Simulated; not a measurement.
# Atoms in YFe₂

YFe₂ in the cubic space group Fd3̄m; a = 7.385 Å. The picture shows the structure after relaxing cell and atoms with RPBE.

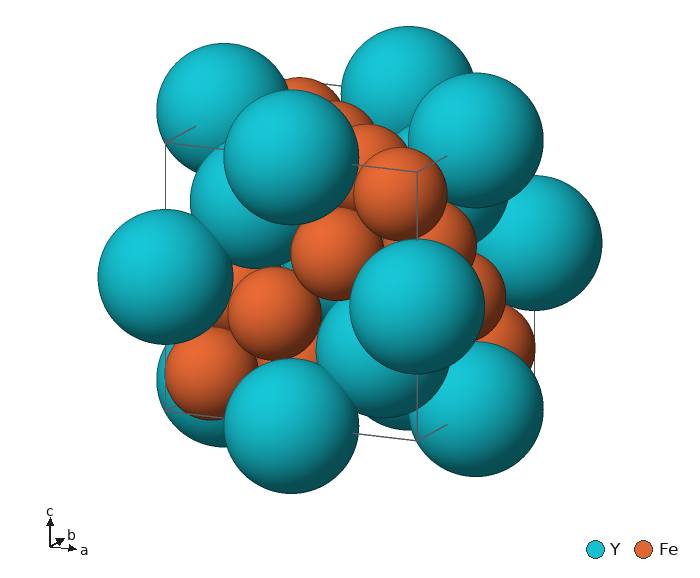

Balls are drawn so that nearest neighbours touch.

Each Y has four Y neighbours, 3.20 Å away, at the corners of a regular tetrahedron. Around each Fe lie six Y and six Fe, at the corners of a distorted icosahedron, six at 2.61 Å and six at 3.06 Å.

With 8 formula units in a cell of 402.8 Å³ the density is 6.62 g/cm³.

Cost of the run (cell relaxation, RPBE, spin-polarised, YFe2, 6 atoms, k-mesh 8×8×8, cutoff 420 eV): 28 s of wall time on 4 threads of Arm Neoverse V1, shared host.
